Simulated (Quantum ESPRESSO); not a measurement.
# Strain and the band edges of LiHF2

Aim: how do the band edges of LiHF2 move and split under small strains? The cell was relaxed beforehand at this level; its volume lies 4.0 % under that of the starting entry.

Main program and level: Quantum ESPRESSO 7.5; DFT LDA, scalar-relativistic, plane waves, GBRV ultrasoft pseudopotentials.

### Step 1. Set-up

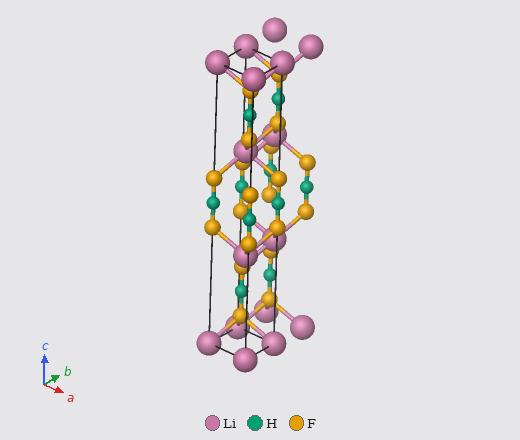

The cell as given, from a free direction (lithium pink, hydrogen teal, fluorine orange). 1×2×1 cells are drawn. This picture shows the conventional cell, with its axes. Bonds to atoms that aren't drawn are left out. Some periodic images of atoms are drawn too.

### Step 2. Ground state

The self-consistent density of the unstrained cell, on which its band runs build.

The input, scf.in:

```
&CONTROL
  calculation = 'scf'
  prefix      = 'x'
  outdir      = './tmp'
  pseudo_dir  = './pseudo'
  tprnfor     = .true.
  tstress     = .true.
/
&SYSTEM
  ibrav       = 0
  nat         = 4
  ntyp        = 3
  ecutwfc     = 45.0
  ecutrho     = 270.0
  occupations = 'fixed'
  nbnd        = 11
/
&ELECTRONS
  conv_thr         = 1.0d-12
  mixing_beta      = 0.7
  electron_maxstep = 100
/
ATOMIC_SPECIES
 Li      6.9400  Li.upf
 H       1.0080  H.upf
 F      18.9984  F.upf
CELL_PARAMETERS angstrom
     1.441544658    0.832276197    4.339390720
    -1.441544658    0.832276197    4.339390720
     0.000000000   -1.664552393    4.339390720
ATOMIC_POSITIONS crystal
 Li     0.000000000   0.000000000   0.000000000
 H      0.500000000   0.500000000   0.500000000
 F      0.412503958   0.412503958   0.412503958
 F      0.587496042   0.587496042   0.587496042
K_POINTS automatic
 9 9 9 0 0 0
```

Run with:

```console
> OMP_NUM_THREADS=1 mpirun -n 4 pw.x -nk 4 -in scf.in > scf.out
```

Output:

```text
Program PWSCF v.7.5

     This program is part of the open-source Quantum ESPRESSO suite
     for quantum simulation of materials; please cite
         "P. Giannozzi et al., J. Phys.:Condens. Matter 21 395502 (2009);
         "P. Giannozzi et al., J. Phys.:Condens. Matter 29 465901 (2017);
         "P. Giannozzi et al., J. Chem. Phys. 152 154105 (2020);
     in publications or presentations arising from this work. More details at

     Message from routine setup:
[...]
SCF correction compared to forces is large: reduce conv_thr to get better values

     Computing stress (Cartesian axis) and pressure

          total   stress  (Ry/bohr**3)                   (kbar)     P=       -0.11
  -0.00000092   0.00000000  -0.00000000           -0.14        0.00       -0.00
  -0.00000000  -0.00000092   0.00000000           -0.00       -0.14        0.00
  -0.00000000   0.00000000  -0.00000045           -0.00        0.00       -0.07

     Writing all to output data dir ./tmp/x.save/ :
     XML data file, charge density, pseudopotentials, collected wavefunctions

   JOB DONE.
[key lines of the parts left out:]
!    total energy              =    -112.94245235 Ry
convergence has been achieved in  10 iterations
```

Elapsed: 6.4 s, on 4 MPI ranks of Intel Xeon 6975P-C (Granite Rapids), shared host; peak memory 0.09 GiB; 25 s of CPU time.

Numbers from this step:

* free energy: -1536.6603 eV
* energy per atom: -384.1651 eV
* volume per atom: 7.809 Å³
* pressure: -0.01167 GPa
* gap on the ground-state mesh: 8.202 eV

At this level the gap is 8.20 eV on the k-mesh of the self-consistent run, which can miss the band edges.

### Step 3. Curvature at the band edges

The curvature is taken from levels at small steps around each extremum, in 13 directions and at two step lengths.

The input, bands.in:

```
&CONTROL
  verbosity = 'high'
  calculation = 'bands'
  prefix      = 'x'
  outdir      = './tmp'
  pseudo_dir  = './pseudo'
/
&SYSTEM
  nbnd = 19
  ibrav       = 0
  nat         = 4
  ntyp        = 3
  ecutwfc     = 45.0
  ecutrho     = 270.0
  occupations = 'fixed'
/
&ELECTRONS
  diago_full_acc = .true.
  diago_thr_init = 1.0d-9
  conv_thr         = 1.0d-12
  mixing_beta      = 0.7
  electron_maxstep = 100
/
ATOMIC_SPECIES
 Li      6.9400  Li.upf
 H       1.0080  H.upf
 F      18.9984  F.upf
CELL_PARAMETERS angstrom
     1.441544658    0.832276197    4.339390720
    -1.441544658    0.832276197    4.339390720
     0.000000000   -1.664552393    4.339390720
ATOMIC_POSITIONS crystal
 Li     0.000000000   0.000000000   0.000000000
 H      0.500000000   0.500000000   0.500000000
 F      0.412503958   0.412503958   0.412503958
 F      0.587496042   0.587496042   0.587496042
K_POINTS crystal
 159
   0.000000000  0.000000000  0.000000000 1
   0.001835432 -0.001835432  0.000000000 1
   0.001059687  0.001059687 -0.002119374 1
   0.005525084  0.005525084  0.005525084 1
   0.002047158 -0.000548534 -0.001498624 1
   0.000548534 -0.002047158  0.001498624 1
   0.005204670  0.002608978  0.003906824 1
  -0.002608978 -0.005204670 -0.003906824 1
      [... 151 more points cut here ...]
```

Run with:

```console
> OMP_NUM_THREADS=1 mpirun -n 4 pw.x -nk 4 -in bands.in > bands.out
```

Output:

```text
[banner, memory and clock lines left out]
Program PWSCF v.7.5

     Atomic positions and unit cell read from directory:
     ./tmp/x.save/

     Message from routine setup:
     using ibrav=0 with symmetry is DISCOURAGED, use correct ibrav instead

     G-vector sticks info

     bravais-lattice index     =            0
     lattice parameter (alat)  =       8.7829  a.u.
     unit-cell volume          =     210.8008 (a.u.)^3
     number of atoms/cell      =            4
     number of atomic types    =            3
     number of electrons       =        18.00
[...]
23.3403  25.1171  27.4492

          k = 0.0000 0.0059-0.0000 (  1073 PWs)   bands (ev):

[...]
23.3403  25.1171  27.4490

          k =-0.0000-0.0000 0.0059 (  1073 PWs)   bands (ev):

[...]
23.3407  25.1112  27.4485

     [... levels at further points cut ...]
          k = 0.0342-0.0342-0.5697 (  1076 PWs)   bands (ev):

   -40.0561 -21.4868 -20.5955  -5.5510  -2.8558  -1.4956  -1.4854  -0.8963
    -0.8829   8.2038  11.7699  14.9050  19.0189  19.0671  21.8019  24.0026
    24.5808  24.8049  26.8127

     XML data file, pseudopotentials, collected wavefunctions
```

Elapsed: 9.1 s, on 4 MPI ranks; peak memory 0.09 GiB; 36 s of CPU time.

This step gave:

```yaml
gap: 8.198 eV
least_direct_gap_at_the_extrema: 8.419 eV
```

Principal masses from central differences at 0.008 and 0.03 1/Å; none where several bands meet, where no mass tensor could be fitted or where the gap at the point is too small for a parabola; 0.04 and 0.08 1/Å away from Γ, extrapolated to zero step, since the plane-wave count jumps with k. Band extrema:

```
      band             point      k1      k2      k3  valleys in the zone  degeneracy  E - E_VBM (eV)  direct gap there (eV)  m1 (m_e)  m2 (m_e)  m3 (m_e)  DOS mass of one valley (m_e)  conductivity mass (m_e)  non-parabolicity (1/eV)
conduction                 Γ       0       0       0                    1           1           8.198                  8.419     0.749     0.749     0.795                         0.764                    0.764                        -
   valence  (0.38,0.44,0.44)  0.3784  0.4434  0.4434                    6           1               0                  9.168      1.86      3.73      32.8                           6.1                     3.58                        -
   valence                 T    -0.5    -0.5     0.5                    1           2         -0.0013                  9.071         -         -         -                             -                        -                        -
```

The refined gap is 8.198 eV, 4 meV under the value on the ground-state mesh, which misses an extremum.

### Step 4. Ground state of the strained cell: uniform, +1 %

Uniform scaling of the cell gives the volume potentials and the stiffness against it.

The cell differs from the one that the last finished run ended in (a 4.648 → 4.694 Å, b 4.648 → 4.694 Å, c 4.648 → 4.694 Å).

The input, relax.in:

```
&CONTROL
  calculation   = 'relax'
  prefix        = 'x'
  outdir        = './tmp'
  pseudo_dir    = './pseudo'
  tprnfor       = .true.
  tstress       = .true.
  forc_conv_thr = 1.5d-04
  etot_conv_thr = 1.0d-06
  nstep         = 40
/
&SYSTEM
  ibrav       = 0
  nat         = 4
  ntyp        = 3
  ecutwfc     = 45.0
  ecutrho     = 270.0
  occupations = 'fixed'
  nbnd        = 11
/
&ELECTRONS
  conv_thr         = 1.0d-10
  mixing_beta      = 0.7
  electron_maxstep = 100
/
&IONS
/
ATOMIC_SPECIES
 Li      6.9400  Li.upf
 H       1.0080  H.upf
 F      18.9984  F.upf
CELL_PARAMETERS angstrom
     1.455960105    0.840598959    4.382784627
    -1.455960105    0.840598959    4.382784627
     0.000000000   -1.681197917    4.382784627
ATOMIC_POSITIONS crystal
 Li     0.000000000   0.000000000   0.000000000
 H      0.500000000   0.500000000   0.500000000
 F      0.412503958   0.412503958   0.412503958
 F      0.587496042   0.587496042   0.587496042
K_POINTS automatic
 6 6 6 0 0 0
```

Run with:

```console
> OMP_NUM_THREADS=1 mpirun -n 4 pw.x -nk 4 -in relax.in > relax.out
```

Output:

```text
[banner, memory and clock lines left out]
Program PWSCF v.7.5

     Message from routine setup:
     using ibrav=0 with symmetry is DISCOURAGED, use correct ibrav instead

     G-vector sticks info

     bravais-lattice index     =            0
     lattice parameter (alat)  =       8.8707  a.u.
     unit-cell volume          =     217.1882 (a.u.)^3
     number of atoms/cell      =            4
     number of atomic types    =            3
     number of electrons       =        18.00
[...]
bfgs converged in   4 scf cycles and   3 bfgs steps
     (criteria: energy <  1.0E-06 Ry, force <  1.5E-04 Ry/Bohr)

     End of BFGS Geometry Optimization

     Final energy             =    -112.9420242915 Ry

     File ./tmp/x.bfgs deleted, as requested
Begin final coordinates

ATOMIC_POSITIONS (crystal)
[...]
F                0.4129933076        0.4129933076        0.4129933076
F                0.5870066924        0.5870066924        0.5870066924
End final coordinates

     XML data file, charge density, pseudopotentials, collected wavefunctions
[key lines of the parts left out:]
!    total energy              =    -112.94202429 Ry
convergence has been achieved in   4 iterations
```

Wall time 6.2 s (4 MPI ranks); peak memory 0.19 GiB; 24 s of CPU time.

Relaxation path:

| step | energy less that of the first step (eV) | largest force (eV/Å) |
| --- | --- | --- |
| 1 | 0.0000 | 0.1998 |
| 2 | -0.0011 | 0.0725 |
| 3 | -0.0013 | 0.0010 |
| 4 | -0.0013 | 0.0004 |

The relaxed structure:

```cif
data_structure
_symmetry_space_group_name_H-M 'P 1'
_symmetry_Int_Tables_number 1
_cell_length_a 4.6942
_cell_length_b 4.6942
_cell_length_c 4.6942
_cell_angle_alpha 36.138
_cell_angle_beta 36.138
_cell_angle_gamma 36.138
_cell_volume 32.18
loop_
_atom_site_label
_atom_site_type_symbol
_atom_site_fract_x
_atom_site_fract_y
_atom_site_fract_z
_atom_site_occupancy
Li1 Li 0.00000 0.00000 0.00000 1
H2 H 0.50000 0.50000 0.50000 1
F3 F 0.41299 0.41299 0.41299 1
F4 F 0.58701 0.58701 0.58701 1
```

The relaxation ends 0.3 meV an atom lower, with a largest force of 3.6e-4 eV/Å.

### Step 5. Strained cell: uniform, +1 %

The levels at the band extrema in this cell.

The input, bands.in:

```
&CONTROL
  verbosity = 'high'
  calculation   = 'bands'
  prefix        = 'x'
  outdir        = './tmp'
  pseudo_dir    = './pseudo'
/
&SYSTEM
  nbnd = 16
  ibrav       = 0
  nat         = 4
  ntyp        = 3
  ecutwfc     = 45.0
  ecutrho     = 270.0
  occupations = 'fixed'
/
&ELECTRONS
  diago_full_acc = .true.
  diago_thr_init = 1.0d-9
  conv_thr         = 1.0d-10
  mixing_beta      = 0.7
  electron_maxstep = 100
/
ATOMIC_SPECIES
 Li      6.9400  Li.upf
 H       1.0080  H.upf
 F      18.9984  F.upf
CELL_PARAMETERS angstrom
     1.455960105    0.840598959    4.382784627
    -1.455960105    0.840598959    4.382784627
     0.000000000   -1.681197917    4.382784627
ATOMIC_POSITIONS crystal
 Li     0.000000000   0.000000000   0.000000000
 H      0.500000000   0.500000000   0.500000000
 F      0.412993308   0.412993308   0.412993308
 F      0.587006692   0.587006692   0.587006692
K_POINTS crystal
 4
   0.000000000  0.000000000  0.000000000 1
  -0.378365678 -0.443363448 -0.443363448 1
  -0.443363448 -0.378365678 -0.443363448 1
  -0.443363448 -0.443363448 -0.378365678 1
```

Run with:

```console
> OMP_NUM_THREADS=1 mpirun -n 4 pw.x -nk 4 -in bands.in > bands.out
```

Output:

```text
[banner, memory and clock lines left out]
Program PWSCF v.7.5

     Atomic positions and unit cell read from directory:
     ./tmp/x.save/

     Message from routine setup:
     using ibrav=0 with symmetry is DISCOURAGED, use correct ibrav instead

     G-vector sticks info

     bravais-lattice index     =            0
     lattice parameter (alat)  =       8.8707  a.u.
     unit-cell volume          =     217.1882 (a.u.)^3
     number of atoms/cell      =            4
     number of atomic types    =            3
     number of electrons       =        18.00
[...]
-40.3705 -21.8887 -20.4098  -6.8949  -1.5023  -1.5023  -1.4425  -1.3179
    -1.3179   6.9420  11.6856  15.7007  17.2714  18.9564  18.9564  22.8287

          k = 0.1048 0.0605-0.4517 (  1100 PWs)   bands (ev):

   -40.3686 -21.6435 -20.7239  -5.8174  -2.9289  -1.7720  -1.7276  -1.1987
[...]
k =-0.1048 0.0605-0.4517 (  1100 PWs)   bands (ev):

[...]
k =-0.0000-0.1210-0.4517 (  1100 PWs)   bands (ev):

   -40.3686 -21.6435 -20.7239  -5.8174  -2.9289  -1.7720  -1.7276  -1.1987
    -1.1134   7.9452  11.2762  14.6692  18.3378  18.6101  20.8071  22.9249

     XML data file, pseudopotentials, collected wavefunctions
```

Run time: 1.7 s. Hardware: 4 MPI ranks; peak memory 0.19 GiB; 6.2 s of CPU time.

From the highest filled level of the list; bands 1 to 9 are filled. Levels at the listed points:

| k1 | k2 | k3 | band 7 (eV) | band 8 (eV) | band 9 (eV) | band 10 (eV) | band 11 (eV) | band 12 (eV) |
| --- | --- | --- | --- | --- | --- | --- | --- | --- |
| 0 | 0 | 0 | -0.3291 | -0.2045 | -0.2045 | 8.055 | 12.8 | 16.81 |
| -0.3784 | -0.4434 | -0.4434 | -0.6142 | -0.0853 | 0 | 9.059 | 12.39 | 15.78 |
| -0.4434 | -0.3784 | -0.4434 | -0.6142 | -0.0853 | 0 | 9.059 | 12.39 | 15.78 |
| -0.4434 | -0.4434 | -0.3784 | -0.6142 | -0.0853 | 0 | 9.059 | 12.39 | 15.78 |

### Step 6. Ground state of the strained cell: uniform, -1 %

The opposite sign, so that central differences cancel the even orders.

The cell differs from the one that the last finished run ended in (a 4.694 → 4.601 Å, b 4.694 → 4.601 Å, c 4.694 → 4.601 Å).

Changes to relax.in since step 4:

```diff
@@ -32,5 +32,5 @@
 CELL_PARAMETERS angstrom
-     1.455960105    0.840598959    4.382784627
-    -1.455960105    0.840598959    4.382784627
-     0.000000000   -1.681197917    4.382784627
+     1.427129212    0.823953435    4.295996813
+    -1.427129212    0.823953435    4.295996813
+     0.000000000   -1.647906869    4.295996813
 ATOMIC_POSITIONS crystal
```

Run with:

```console
> OMP_NUM_THREADS=1 mpirun -n 4 pw.x -nk 4 -in relax.in > relax.out
```

Output:

```text
[banner, memory and clock lines left out]
Program PWSCF v.7.5

     Message from routine setup:
     using ibrav=0 with symmetry is DISCOURAGED, use correct ibrav instead

     G-vector sticks info

     bravais-lattice index     =            0
     lattice parameter (alat)  =       8.6950  a.u.
     unit-cell volume          =     204.5398 (a.u.)^3
     number of atoms/cell      =            4
     number of atomic types    =            3
     number of electrons       =        18.00
[...]
bfgs converged in   4 scf cycles and   3 bfgs steps
     (criteria: energy <  1.0E-06 Ry, force <  1.5E-04 Ry/Bohr)

     End of BFGS Geometry Optimization

     Final energy             =    -112.9419646292 Ry

     File ./tmp/x.bfgs deleted, as requested
Begin final coordinates

ATOMIC_POSITIONS (crystal)
[...]
F                0.4120332215        0.4120332215        0.4120332215
F                0.5879667785        0.5879667785        0.5879667785
End final coordinates

     XML data file, charge density, pseudopotentials, collected wavefunctions
[key lines of the parts left out:]
!    total energy              =    -112.94196463 Ry
convergence has been achieved in   4 iterations
```

The job ended after 5.8 s (4 MPI ranks; peak memory 0.19 GiB).

Step by step:

```
step  energy less that of the first step (eV)  largest force (eV/Å)
   1                                   0.0000                0.2136
   2                                  -0.0012                0.0584
   3                                  -0.0013                0.0007
   4                                  -0.0013                0.0002
```

The relaxed structure:

```
CELL_PARAMETERS angstrom
1.42713 0.82395 4.29600
-1.42713 0.82395 4.29600
0.00000 -1.64791 4.29600
ATOMIC_POSITIONS crystal
Li 0.00000 0.00000 0.00000
H 0.50000 0.50000 0.50000
F 0.41203 0.41203 0.41203
F 0.58797 0.58797 0.58797
```

The relaxation ends 0.3 meV an atom lower, with a largest force of 1.8e-4 eV/Å.

### Step 7. Strained cell: uniform, -1 %

Changes to bands.in since step 5:

```diff
@@ -28,5 +28,5 @@
 CELL_PARAMETERS angstrom
-     1.455960105    0.840598959    4.382784627
-    -1.455960105    0.840598959    4.382784627
-     0.000000000   -1.681197917    4.382784627
+     1.427129212    0.823953435    4.295996813
+    -1.427129212    0.823953435    4.295996813
+     0.000000000   -1.647906869    4.295996813
 ATOMIC_POSITIONS crystal
@@ -34,4 +34,4 @@
  H      0.500000000   0.500000000   0.500000000
- F      0.412993308   0.412993308   0.412993308
- F      0.587006692   0.587006692   0.587006692
+ F      0.412033222   0.412033222   0.412033222
+ F      0.587966778   0.587966778   0.587966778
 K_POINTS crystal
```

Run with:

```console
> OMP_NUM_THREADS=1 mpirun -n 4 pw.x -nk 4 -in bands.in > bands.out
```

Output:

```text
[banner, memory and clock lines left out]
Program PWSCF v.7.5

     Atomic positions and unit cell read from directory:
     ./tmp/x.save/

     Message from routine setup:
     using ibrav=0 with symmetry is DISCOURAGED, use correct ibrav instead

     G-vector sticks info

     bravais-lattice index     =            0
     lattice parameter (alat)  =       8.6950  a.u.
     unit-cell volume          =     204.5398 (a.u.)^3
     number of atoms/cell      =            4
     number of atomic types    =            3
     number of electrons       =        18.00
[...]
-39.7382 -21.6217 -20.0230  -6.6557  -1.0360  -1.0360  -0.9355  -0.8753
    -0.8753   7.7089  12.4855  16.9313  18.2346  19.9541  19.9541  23.8683

          k = 0.1048 0.0605-0.4517 (  1046 PWs)   bands (ev):

   -39.7357 -21.3395 -20.3923  -5.4470  -2.5548  -1.3437  -1.2961  -0.7306
[...]
k =-0.1048 0.0605-0.4517 (  1046 PWs)   bands (ev):

[...]
k =-0.0000-0.1210-0.4517 (  1046 PWs)   bands (ev):

   -39.7357 -21.3395 -20.3923  -5.4470  -2.5548  -1.3437  -1.2961  -0.7306
    -0.6375   8.6436  12.3918  15.4205  19.3157  19.5957  22.0477  23.9904

     XML data file, pseudopotentials, collected wavefunctions
```

Wall time 1.6 s (4 MPI ranks); peak memory 0.19 GiB.

From the highest filled level of the list; bands 1 to 9 are filled. Levels at the listed points:

```csv
k1,k2,k3,band 7 (eV),band 8 (eV),band 9 (eV),band 10 (eV),band 11 (eV),band 12 (eV)
0,0,0,-0.298,-0.2377,-0.2377,8.346,13.12,17.57
-0.3784,-0.4434,-0.4434,-0.6586,-0.0931,0,9.281,13.03,16.06
-0.4434,-0.3784,-0.4434,-0.6586,-0.0931,0,9.281,13.03,16.06
-0.4434,-0.4434,-0.3784,-0.6586,-0.0931,0,9.281,13.03,16.06
```

### Step 8. Ground state of the strained cell: along x, +1 %

A stretch along x gives the potentials and stresses for that axis.

The cell differs from the one that the last finished run ended in (a 4.601 → 4.652 Å, b 4.601 → 4.652 Å, c 4.601 → 4.648 Å, γ 36.1 → 36.5°).

Changes to relax.in since step 6:

```diff
@@ -32,5 +32,5 @@
 CELL_PARAMETERS angstrom
-     1.427129212    0.823953435    4.295996813
-    -1.427129212    0.823953435    4.295996813
-     0.000000000   -1.647906869    4.295996813
+     1.455960105    0.832276197    4.339390720
+    -1.455960105    0.832276197    4.339390720
+     0.000000000   -1.664552393    4.339390720
 ATOMIC_POSITIONS crystal
```

Run with:

```console
> OMP_NUM_THREADS=1 mpirun -n 4 pw.x -nk 4 -in relax.in > relax.out
```

Output:

```text
[banner, memory and clock lines left out]
Program PWSCF v.7.5

     Message from routine setup:
     using ibrav=0 with symmetry is DISCOURAGED, use correct ibrav instead

     G-vector sticks info

     bravais-lattice index     =            0
     lattice parameter (alat)  =       8.7914  a.u.
     unit-cell volume          =     212.9088 (a.u.)^3
     number of atoms/cell      =            4
     number of atomic types    =            3
     number of electrons       =        18.00
[...]
bfgs converged in   3 scf cycles and   2 bfgs steps
     (criteria: energy <  1.0E-06 Ry, force <  1.5E-04 Ry/Bohr)

     End of BFGS Geometry Optimization

     Final energy             =    -112.9423950286 Ry

     File ./tmp/x.bfgs deleted, as requested
Begin final coordinates

ATOMIC_POSITIONS (crystal)
[...]
F                0.4124722328        0.4124722328        0.4124028059
F                0.5875277672        0.5875277672        0.5875971941
End final coordinates

     XML data file, charge density, pseudopotentials, collected wavefunctions
[key lines of the parts left out:]
!    total energy              =    -112.94239503 Ry
convergence has been achieved in   6 iterations
```

It took 8.1 s on 4 MPI ranks; peak memory 0.19 GiB; 32 s of CPU time.

Hardly anything moved in the relaxation; the energy changed by under 0.2 meV an atom.

(Part 1 of 3 ends here.)

[Launcher and loader lines and one remark on files are left out of these logs.]

[Logs are printed without paths, hosts, clocks, repeated set-up lines and the standing remarks that a program may print on its own settings, such as how far it seeks lower states.]

[Hosts, paths, dates, database ids (printed as entryN), source tags and the programs' standing remarks are cut or masked in the printed files.]
